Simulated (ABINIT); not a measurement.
**WSe2 (P6_3/mmc): a self-consistent loop beyond G0W0, cycle by cycle**

How far does self-consistency move the gap of WSe2 (P6_3/mmc)?

Method: PBE and many-body steps on it, plane waves, in ABINIT 10.8.3.

The database entry behind the starting cell differs from later determinations by our own check (a about 0.2 % long), so it need not match the best structure at ambient conditions.

### Step 1. The starting structure

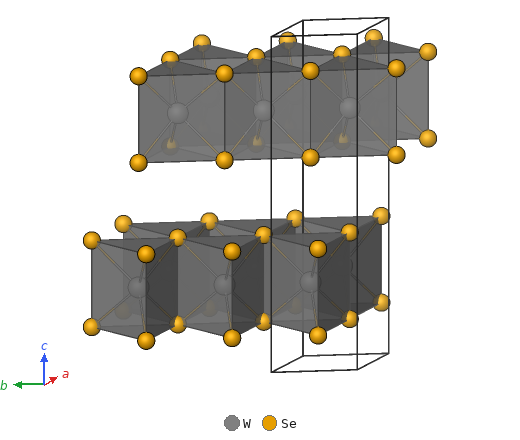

The cell as given, from a free direction (tungsten grey, selenium orange). 2×3×1 cells are drawn. Some periodic images of atoms are drawn too.

The cell and positions come from the Crystallography Open Database and are kept as given unless a step says otherwise. Spin-orbit coupling is left out unless a step names it.

### Step 2. Empty states on the mesh, 3×3×1 mesh, 143 bands

This step: ABINIT 10.8.3; DFT, PBE, plane waves, norm-conserving pseudopotentials.

The sums over transitions need many empty states on a uniform mesh; this step solves for them.

run.abi

```
acell 3*1.0 Angstrom
rprim 
  3.290000000028 -0.000000000007 0.000000000000
  -1.645000000008 2.849223578479 0.000000000000
  0.000000000000 0.000000000000 12.970000000000
ntypat 2
znucl 74 34
natom 6
typat 1 1 2 2 2 2
xred 
  0.333333333333 0.666666666667 0.250000000000
  0.666666666667 0.333333333333 0.750000000000
  0.333333333333 0.666666666667 0.621000000000
  0.666666666667 0.333333333333 0.121000000000
  0.333333333333 0.666666666667 0.879000000000
  0.666666666667 0.333333333333 0.379000000000
pp_dirpath "pseudos"
pseudos "W.upf, Se.upf"
ecut 58
ngkpt 3 3 1
nshiftk 1
shiftk 0 0 0
kptopt 1
chksymbreak 0
iscf -2
irdden 1
istwfk *1
nband 143
nbdbuf 12
tolwfr 1e-09
nstep 60
prtvol 0
indata_prefix "in"
outdata_prefix "out"
tmpdata_prefix "tmp"
```

Launch:

```sh
$ OMP_NUM_THREADS=1 mpirun -n 3 abinit run.abi > log
```

Numbers of over 12 decimals in the logs are rounded to 6 here.

The program printed:

```text
.Version 10.8.3 of ABINIT. v10.8.2 released Aug 2026.

 Symmetries : space group P6_3/m m c (#194); Bravais hP (primitive hexag.)
[... echo of the input left out ...]
== DATASET  1 ==================================================================
-   mpi_nproc: 3, omp_nthreads: 1 (-1 if OMP is not activated)

--- !DatasetInfo
iteration_state: {dtset: 1, }
dimensions: {natom: 6, nkpt: 3, mband: 143, nsppol: 1, nspinor: 1, nspden: 1, mpw: 17365, }
cutoff_energies: {ecut:  58.0, pawecutdg:  -1.0, }
[...]
1.41234    1.41234    1.46046    1.46046    1.47476    1.47610    1.48974    1.50117
   1.50117    1.56895    1.56895    1.57747    1.58936    1.63221    1.63221    1.65980
   1.66031    1.66309    1.72697    1.72697    1.75422    1.75435    1.76927
 prteigrs : prtvol=0 or 1, do not print more k-points.

== END DATASET(S) ==============================================================
================================================================================

 -outvars: echo values of variables after computation  --------
            nband         143
             nkpt           3
          spgroup         194
 [... the other variables as echoed above ...]

 Calculation completed.
```

Wall time 2.1 min (3 MPI ranks of Arm Neoverse V1, shared host); peak memory 0.41 GiB.

This step gave:

* gap: 1.330 eV
* k of the valence top: 0, 0, 0
* k of the conduction bottom: 0.3333, 0.3333, 0
* least direct gap: 1.524 eV
* k points computed: 3
* lowest point of the top converged band, above the valence top: 32.10 eV

On this mesh the gap is 1.330 eV.

The density comes from a self-consistent run that is not shown.

### Step 3. Screening, 3×3×1 mesh, 131 bands, screening to 87.1 eV

The RPA dielectric matrix is built and inverted for each q.

This step: RPA screening on PBE, plane waves, norm-conserving pseudopotentials.

run.abi: that of step 2 with these lines changed.

```diff
@@ -24,10 +24,11 @@
 chksymbreak 0
-iscf -2
-irdden 1
 istwfk *1
-nband 143
-nbdbuf 12
-tolwfr 1e-09
-nstep 60
-prtvol 0
+occopt 1
+irdwfk 1
+optdriver 3
+nband 131
+ecuteps 3.2
+inclvkb 2
+awtr 1
+symchi 1
 indata_prefix "in"
```

Launch:

```sh
$ OMP_NUM_THREADS=1 mpirun -n 4 abinit run.abi > log
```

The program printed:

```text
.Version 10.8.3 of ABINIT. v10.8.2 released Aug 2026.

 Symmetries : space group P6_3/m m c (#194); Bravais hP (primitive hexag.)
[... echo of the input left out ...]
== DATASET  1 ==================================================================
-   mpi_nproc: 4, omp_nthreads: 1 (-1 if OMP is not activated)

--- !DatasetInfo
iteration_state: {dtset: 1, }
dimensions: {natom: 6, nkpt: 3, mband: 131, nsppol: 1, nspinor: 1, nspden: 1, mpw: 17365, }
cutoff_energies: {ecut:  58.0, pawecutdg:  -1.0, }
electrons: {nelect:   1.24000000E+02, charge:   0.00000000E+00, occopt:   1.00000000E+00, tsmear:   1.00000000E-02, }

 SCREENING: Calculation of the susceptibility and dielectric matrices

 Based on a program developped by R.W. Godby, V. Olevano, G. Onida, and L. Reining.
 Incorporated in ABINIT by V. Olevano, G.-M. Rignanese, and M. Torrent.
.Using double precision arithmetic ; gwpc =  8

[... cell and pseudopotentials left out ...]
--------------------------------------------------------------------------------

 ==== K-mesh for the wavefunctions ====
 Number of points in the irreducible wedge :     3
[... list of points left out ...]
 Together with 24 symmetry operations and time-reversal symmetry
 yields     9 points in the full Brillouin Zone.

 ==== Q-mesh for the screening function ====
 Number of points in the irreducible wedge :     3
[... list of points left out ...]
 Together with 24 symmetry operations and time-reversal symmetry
 yields     9 points in the full Brillouin Zone.

 setmesh: FFT mesh size selected  =    24x   24x  108
          total number of points  =        62208

 vcoul_init : cutoff-mode = AUXILIARY_FUNCTION
 q-points for optical limit:   1
     1)      0.000010    0.000020    0.000030

- screening: taking advantage of time-reversal symmetry
- Maximum band index for partially occupied states nbvw = 62
- Remaining bands to be divided among processors   nbcw = 69
- Number of bands treated by each node ~17

 Number of electrons calculated from density =  124.0000; Expected =  124.0000
 average of density, n =  0.151134
 r_s =    1.1646
 omega_plasma =   37.5005 [eV]

 calculating chi0 at frequencies [eV] :
  1    0.000000E+00    0.000000E+00
  2    0.000000E+00    3.750049E+01

--------------------------------------------------------------------------------
  q-point number  1        q = ( 0.000000, 0.000000, 0.000000) [r.l.u.]
--------------------------------------------------------------------------------
[... chi0 elements left out ...]
 For q-point:  0.000010 0.000020 0.000030
  dielectric constant =  19.0637
  dielectric constant without local fields =  20.9940

  Average fulfillment of the sum rule on Im[epsilon] for q-point    1 :     34.81  [%]
[... wings left out ...]
  q-point number  2        q = ( 0.333333, 0.000000, 0.000000) [r.l.u.]
--------------------------------------------------------------------------------
[... chi0 elements left out ...]
  Average fulfillment of the sum rule on Im[epsilon] for q-point    2 :     32.14  [%]

 [... 1 further q-points ...]
```

The job ended after 85 s (4 MPI ranks; peak memory 2.4 GiB; 5.6 min of CPU time).

This step gave:

```
ε∞ with local fields, on this mesh, along the program's q direction : 19.06
the same without local fields                                       : 20.99
plasma frequency                                                    : 37.50 eV
plane waves in the screening matrix                                 : 229
```

Local fields lower ε∞ by 9 %. On a Γ-centred mesh this coarse the value itself is usually too large, while a short band sum pulls it down.

### Step 4. G0W0

The self-energy is evaluated for the states that the input lists, and the levels follow from it, in one-shot runs by the linearised quasiparticle equation.

This step: G0W0 on PBE, plane waves, norm-conserving pseudopotentials.

run.abi: that of step 3 with these lines changed.

```diff
@@ -27,8 +27,17 @@
 irdwfk 1
-optdriver 3
+optdriver 4
 nband 131
+gwcalctyp 0
+ecutsigx 58
+symsigma 1
+nkptgw 2
+kptgw 
+  0.0000000000 0.0000000000 0.0000000000
+  0.3333333333 0.3333333333 0.0000000000
+bdgw 
+  61 64
+  61 64
 ecuteps 3.2
-inclvkb 2
-awtr 1
-symchi 1
+irdscr 1
+ppmodel 1
 indata_prefix "in"
```

The program printed:

```text
.Version 10.8.3 of ABINIT. v10.8.2 released Aug 2026.

 Symmetries : space group P6_3/m m c (#194); Bravais hP (primitive hexag.)
[... echo of the input left out ...]
== DATASET  1 ==================================================================
-   mpi_nproc: 4, omp_nthreads: 1 (-1 if OMP is not activated)

--- !DatasetInfo
iteration_state: {dtset: 1, }
dimensions: {natom: 6, nkpt: 3, mband: 131, nsppol: 1, nspinor: 1, nspden: 1, mpw: 17365, }
cutoff_energies: {ecut:  58.0, pawecutdg:  -1.0, }
electrons: {nelect:   1.24000000E+02, charge:   0.00000000E+00, occopt:   1.00000000E+00, tsmear:   1.00000000E-02, }

 SIGMA: Calculation of the GW corrections

 Based on a program developped by R.W. Godby, V. Olevano, G. Onida, and L. Reining.
 Incorporated in ABINIT by V. Olevano, G.-M. Rignanese, and M. Torrent.
.Using double precision arithmetic ; gwpc =  8

[... cell and pseudopotentials left out ...]
--------------------------------------------------------------------------------

 ==== K-mesh for the wavefunctions ====
 Number of points in the irreducible wedge :     3
[... list of points left out ...]
 Together with 24 symmetry operations and time-reversal symmetry
 yields     9 points in the full Brillouin Zone.

 ==== Q-mesh for screening function ====
 Number of points in the irreducible wedge :     3
[... list of points left out ...]
 Together with 24 symmetry operations and time-reversal symmetry
 yields     9 points in the full Brillouin Zone.

 vcoul_init : cutoff-mode = AUXILIARY_FUNCTION
 q-points for optical limit:   1
     1)      0.000010    0.000020    0.000030
 setmesh: FFT mesh size selected  =    40x   40x  180
          total number of points  =       288000

 Number of electrons calculated from density =  124.0000; Expected =  124.0000
 average of density, n =  0.151134
 r_s =    1.1646
 omega_plasma =   37.5005 [eV]

 === KS Band Gaps ===
  >>>> For spin  1
   Minimum direct gap =   1.5238 [eV], located at k-point      :   0.3333  0.3333  0.0000
   Fundamental gap    =   1.3302 [eV], Top of valence bands at :   0.0000  0.0000  0.0000
                                       Bottom of conduction at :   0.3333  0.3333  0.0000
 SIGMA fundamental parameters:
 PLASMON POLE MODEL  1
 number of plane-waves for SigmaX                17365
 number of plane-waves for SigmaC and W            229
 number of plane-waves for wavefunctions         17365
 number of bands                                   131
 number of independent spin polarizations            1
 number of spinorial components                      1
 number of k-points in IBZ                           3
 number of q-points in IBZ                           3
 number of symmetry operations                      24
 number of k-points in BZ                            9
 number of q-points in BZ                            9
 number of frequencies for dSigma/dE                 9
 frequency step for dSigma/dE [eV]                0.25
 number of omega for Sigma on real axis              0
 max omega for Sigma on real axis  [eV]           0.00
 zcut for avoiding poles [eV]                     0.10

 EPSILON^-1 parameters (SCR file):
 dimension of the eps^-1 matrix on file            229
 dimension of the eps^-1 matrix used               229
 number of plane-waves for wavefunctions         17365
 number of bands                                   131
 number of q-points in IBZ                           3
 number of frequencies                               2
 number of real frequencies                          1
 number of imag frequencies                          1

 matrix elements of self-energy operator (all in [eV])

 Perturbative Calculation

--- !SelfEnergy_ee
iteration_state: {dtset: 1, }
kpoint     : [   0.000,    0.000,    0.000, ]
spin       : 1
KS_gap     :    2.641
QP_gap     :    3.140
Delta_QP_KS:    0.499
data: !SigmaeeData |
     Band     E0 <VxcDFT>   SigX SigC(E0)      Z dSigC/dE  Sig(E)    E-E0       E
       61   8.758 -14.826 -17.379   2.716   0.806  -0.241 -14.694   0.132   8.889
       62   9.827 -16.046 -16.694   1.431   0.798  -0.253 -15.421   0.624  10.451
       63  12.468 -15.994 -11.310  -3.287   0.804  -0.244 -14.871   1.123  13.592
       64  12.468 -15.994 -11.310  -3.287   0.804  -0.244 -14.871   1.123  13.592

--- !SelfEnergy_ee
iteration_state: {dtset: 1, }
kpoint     : [   0.333,    0.333,    0.000, ]
spin       : 1
KS_gap     :    1.524
QP_gap     :    2.142
Delta_QP_KS:    0.618
data: !SigmaeeData |
     Band     E0 <VxcDFT>   SigX SigC(E0)      Z dSigC/dE  Sig(E)    E-E0       E
       61   9.388 -14.952 -16.073   1.714   0.797  -0.255 -14.480   0.473   9.860
       62   9.634 -15.594 -16.603   1.711   0.796  -0.256 -15.034   0.560  10.193
       63  11.158 -16.260 -11.196  -3.581   0.794  -0.259 -15.082   1.178  12.336
       64  11.158 -16.260 -11.196  -3.581   0.794  -0.259 -15.082   1.178  12.336

== END DATASET(S) ==============================================================
================================================================================

 -outvars: echo values of variables after computation  --------
           etotal      0.0000000000E+00
            nband         131
             nkpt           3
          spgroup         194
 [... the other variables as echoed above ...]

 Calculation completed.
```

Wall time 13 s (4 MPI ranks); peak memory 1.9 GiB; 52 s of CPU time.

This step gave:

| Item | Value |
| --- | --- |
| G0W0 gap on the points computed | 1.885 eV |
| starting gap on the mesh | 1.330 eV |
| k of the valence top | 0, 0, 0 |
| k of the conduction bottom | 0.3333, 0.3333, 0 |
| Z at the valence top | 0.798 |
| Z at the conduction bottom | 0.794 |
| least direct G0W0 gap on the computed points | 2.143 eV |

The gap on the mesh goes from 1.33 eV to 1.88 eV, a correction of +0.55 eV.

### Step 5. QSGW, cycle 1

This step: QSGW on PBE, plane waves, norm-conserving pseudopotentials.

run.abi: that of step 4 with these lines changed.

```diff
@@ -29,12 +29,14 @@
 nband 131
-gwcalctyp 0
+gwcalctyp 28
 ecutsigx 58
-symsigma 1
-nkptgw 2
+symsigma 0
+nkptgw 3
 kptgw 
   0.0000000000 0.0000000000 0.0000000000
+  0.3333333333 0.0000000000 0.0000000000
   0.3333333333 0.3333333333 0.0000000000
 bdgw 
-  61 64
-  61 64
+  49 68
+  49 68
+  49 68
 ecuteps 3.2
@@ -42,2 +44,3 @@
 ppmodel 1
+rhoqpmix 0.3
 indata_prefix "in"
```

The program printed:

```text
.Version 10.8.3 of ABINIT. v10.8.2 released Aug 2026.

 Symmetries : space group P6_3/m m c (#194); Bravais hP (primitive hexag.)
[... echo of the input left out ...]
== DATASET  1 ==================================================================
-   mpi_nproc: 4, omp_nthreads: 1 (-1 if OMP is not activated)

--- !DatasetInfo
iteration_state: {dtset: 1, }
dimensions: {natom: 6, nkpt: 3, mband: 131, nsppol: 1, nspinor: 1, nspden: 1, mpw: 17365, }
cutoff_energies: {ecut:  58.0, pawecutdg:  -1.0, }
electrons: {nelect:   1.24000000E+02, charge:   0.00000000E+00, occopt:   1.00000000E+00, tsmear:   1.00000000E-02, }

 SIGMA: Calculation of the GW corrections

 Based on a program developped by R.W. Godby, V. Olevano, G. Onida, and L. Reining.
 Incorporated in ABINIT by V. Olevano, G.-M. Rignanese, and M. Torrent.
.Using double precision arithmetic ; gwpc =  8

[... cell and pseudopotentials left out ...]
--------------------------------------------------------------------------------

 ==== K-mesh for the wavefunctions ====
 Number of points in the irreducible wedge :     3
[... list of points left out ...]
 Together with 24 symmetry operations and time-reversal symmetry
 yields     9 points in the full Brillouin Zone.

 ==== Q-mesh for screening function ====
 Number of points in the irreducible wedge :     3
[... list of points left out ...]
 Together with 24 symmetry operations and time-reversal symmetry
 yields     9 points in the full Brillouin Zone.

 vcoul_init : cutoff-mode = AUXILIARY_FUNCTION
 q-points for optical limit:   1
     1)      0.000010    0.000020    0.000030
 setmesh: FFT mesh size selected  =    40x   40x  180
          total number of points  =       288000

 Number of electrons calculated from density =  124.0000; Expected =  124.0000
[...]
--- !SelfEnergy_ee
iteration_state: {dtset: 1, }
kpoint     : [   0.333,    0.000,    0.000, ]
spin       : 1
KS_gap     :    2.996
QP_gap     :    3.720
Delta_QP_KS:    0.724
data: !SigmaeeData |
     Band     E_DFT   <VxcDFT>   E(N-1)  <Hhartree>   SigX  SigC[E(N-1)]    Z     dSigC/dE  Sig[E(N)]  DeltaE  E(N)_pert E(N)_diago
[...]
--- !SelfEnergy_ee
iteration_state: {dtset: 1, }
kpoint     : [   0.333,    0.333,    0.000, ]
spin       : 1
KS_gap     :    1.524
QP_gap     :    2.305
Delta_QP_KS:    0.781
data: !SigmaeeData |
     Band     E_DFT   <VxcDFT>   E(N-1)  <Hhartree>   SigX  SigC[E(N-1)]    Z     dSigC/dE  Sig[E(N)]  DeltaE  E(N)_pert E(N)_diago
[...]
67    12.912   -16.101    12.912    29.013   -10.921    -3.733     1.000     0.000   -14.654     1.447    14.359    14.379
       68    12.940   -15.732    12.940    28.672   -10.521    -3.707     1.000     0.000   -14.229     1.503    14.443    14.460

 New Fermi energy :        4.270174E-01 Ha ,    1.161973E+01 eV

 === QP Band Gaps ===
  >>>> For spin  1
   Minimum direct gap =   2.3049 [eV], located at k-point      :   0.3333  0.3333  0.0000
   Fundamental gap    =   2.0072 [eV], Top of valence bands at :   0.0000  0.0000  0.0000
                                       Bottom of conduction at :   0.3333  0.0000  0.0000

 writing QP data on file : out_QPS

 Convergence of QP corrections
 >>>>> For spin  1 <<<<<
.  kptgw no:  1; Maximum DeltaE = ( -14.020  -0.000) for band index: 16
.  kptgw no:  2; Maximum DeltaE = ( -13.584   0.001) for band index: 17
.  kptgw no:  3; Maximum DeltaE = (   0.524   0.000) for band index: 20

== END DATASET(S) ==============================================================
================================================================================

 -outvars: echo values of variables after computation  --------
           etotal      0.0000000000E+00
            nband         131
             nkpt           3
          spgroup         194
 [... the other variables as echoed above ...]

 Calculation completed.
```

Elapsed: 80 s, on 4 MPI ranks; peak memory 3 GiB.

This step gave:

| Item | Value |
| --- | --- |
| quasiparticle gap on the points computed | 2.007 eV |
| gap of the density functional on the mesh | 1.330 eV |
| k of the valence top | 0, 0, 0 |
| k of the conduction bottom | 0.3333, 0, 0 |
| Z at the valence top | 1 |
| Z at the conduction bottom | 1 |
| least direct quasiparticle gap on the computed points | 2.305 eV |

Against G0W0 in ABINIT (3×3×1 mesh, 131 bands, screening to 87.1 eV, Godby-Needs plasmon pole), the gap moves by +0.122 eV.

(Continued in part 2 of 3.)

[Paths, hosts, dates, memory and timing lines, banners, echoed tables and standing remarks are left out of the program output.]

[Logs are printed without paths, hosts, clocks, repeated set-up lines and the standing remarks that a program may print on its own settings, such as how far it seeks lower states.]

[Runs of the session that timed out or met a known fault of the program may be left out.]

[Hosts, paths, dates, database ids (printed as entryN), source tags and the programs' standing remarks are cut or masked in the printed files.]

[G0W0 gaps are taken among the corrected bands and points alone; a level outside them can change the order at an edge.]

[Where the unnamed code stands beside ABINIT at settings called matched, ABINIT's density can come from a denser mesh and the files from another edition; pairs whose starting gaps differed by over 0.03 eV were left out, so agreement reads better than it is.]
